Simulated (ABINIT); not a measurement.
# Vibrational spectrum of crystalline K

K, cubic, space group Im3̄m (No. 229), a = 5.292 Å. The plot shows phonons computed with PBE in ABINIT by density-functional perturbation theory on 6 × 6 × 6 wavevectors, at the computed lattice constants. The density of states is smoothed a little.

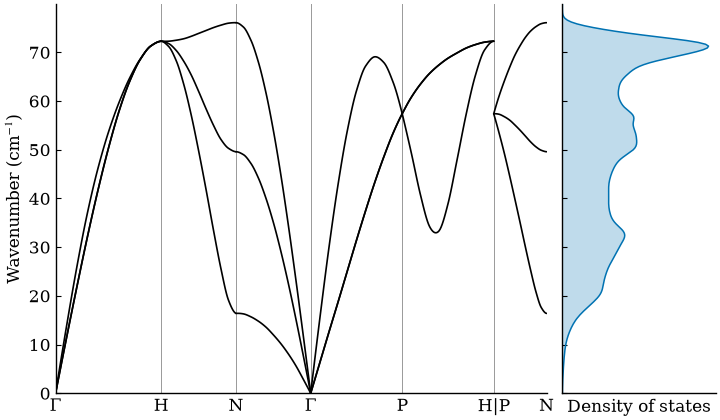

**Which of the acoustic branches coincide along a line from Γ?** Along Γ–P, for example, the two lowest branches coincide: they are the transverse acoustic pair, which reaches 57.4 cm⁻¹ at P.

**How many atoms does the primitive cell hold, judging by the number of branches?** One: there are 3 branches, three for each atom.

**What do the slopes of the acoustic branches at Γ tell?** The slopes of the acoustic branches next to Γ give speeds of sound towards H of 1.7 km/s for the two transverse waves and 2.1 km/s for the longitudinal one.

**What is the highest frequency on the path, in cm⁻¹ and in meV?** 76.1 cm⁻¹, which is 9.4 meV.

Measured cost of this study's runs, whether or not they are used above (ABINIT, PBE, K, 1 atom, k-mesh 12×12×12, cutoff 33 Ha), on shared hosts:

| run | q-mesh | hardware | wall time |
| --- | --- | --- | --- |
| single point | – | 16 MPI ranks of Arm Neoverse V1 | 10 s |
| phonons by linear response | 6×6×6 | 16 MPI ranks of Arm Neoverse V1 | 70 min |
| phonon dispersion | 6×6×6 | 1 thread of Arm Neoverse V1 | 0.55 s |

Each time is that of one step. Some steps read the files of earlier runs, which need not all be listed here.
